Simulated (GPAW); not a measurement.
# The K edge of Li beside the emission into the same level

Li in the cubic space group Fm3̄m, with a = 4.404 Å. Nearest to the absorbing atom are 12 Li at 3.11 Å. GPAW gave the spectrum, with LDA and dipole transitions into the empty bands. The core level stays filled, so the final states are those of the ground state. Each line is drawn as a Gaussian of 0.9 eV full width that widens to 3.5 eV at 25 eV.

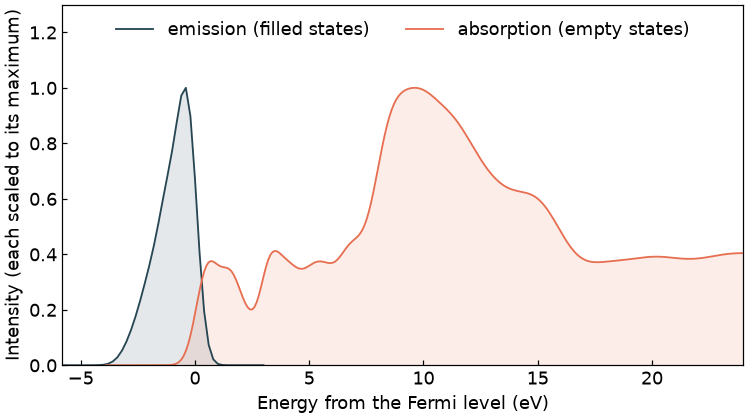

The emission is strongest 0.5 eV below the Fermi level, the absorption 9.6 eV above it. There is no gap on the mesh used, so the filled and empty parts meet. Both parts show p states of the Li atom: emission the filled ones, absorption the empty ones. Small even ripples can come from the mesh. The missing core hole would change the absorption, in the first few eV most of all. Li normally takes another structure (Im3̄m).

The underlying crystal structure is not the ambient form of Li, or its cell was measured under non-ambient conditions.

Unless a measurement is named, the values are calculated.

Wall times of the underlying runs (GPAW, LDA, Li, 1 atom, cutoff 500 eV), all on 4 MPI ranks of Arm Neoverse V2, shared host:

| run | k-mesh | spectrum's k-mesh | empty bands | wall time |
| --- | --- | --- | --- | --- |
| SCF | 10×10×10 | – | – | 2.4 s |
| core-level spectrum | 13×13×13 | 12×12×12 | 16 | 10 s |
